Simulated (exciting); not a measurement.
# The F K absorption edge of BeF₂, electron and core hole interacting

BeF₂, trigonal, space group P3₁21 (No. 152); a = 4.688 Å and c = 5.185 Å. The absorbing F atom has two Be at 1.53 Å as nearest neighbours. The all-electron program exciting solved the Bethe–Salpeter equation for the F K edge on LDA bands, with 34 empty bands on 3 × 3 × 3 k-points and a Lorentzian half width of 0.45 eV. The curves differ in how much of the interaction between the excited electron and the core hole they keep.

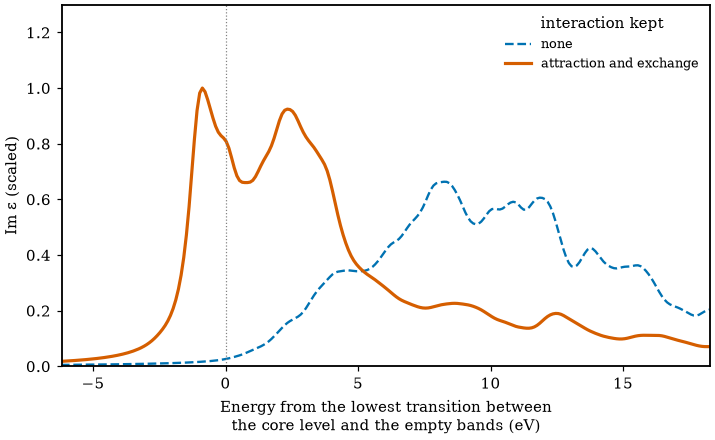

In the range drawn the curve without any interaction is highest at 8.3 eV, the one with the full interaction at −0.9 eV. Of the absorption drawn, the part below 3 eV rises from 5 to 53 %: the attraction between the electron and the hole moves weight down. The maximum at −0.9 eV lies under the onset: there the electron is bound to the core hole. On 27 k-points such energies aren't converged. Leaving out the exchange part of the interaction changes the curve by at most 6 % of its height. Fine structure above the first lines is partly a ripple of the mesh. The computed onset is no measured edge energy, so only energy differences are shown.

Measured cost of the runs behind these results (exciting, LDA, LAPW, BeF2, 9 atoms), on shared hosts:

| run | k-mesh | empty bands | hardware | wall time |
| --- | --- | --- | --- | --- |
| SCF | 4×4×3 | – | 4 MPI ranks of Intel Xeon at 2.50GHz (Skylake/Cascade Lake) | 3.5 min |
| core-level BSE | 3×3×3 | 34 | 4 MPI ranks of Intel Xeon at 2.50GHz (Skylake/Cascade Lake) | 24 min |
| independent-particle core spectrum, from stored matrix elements | 3×3×3 | 34 | 4 threads of Intel Xeon at 2.50GHz (Skylake/Cascade Lake) | 3 s |
| core-level BSE without exchange, from stored matrix elements | 3×3×3 | 34 | 4 threads of Intel Xeon at 2.50GHz (Skylake/Cascade Lake) | 10 s |

Each time is that of one step. Some steps read the files of earlier runs, which need not all be listed here.
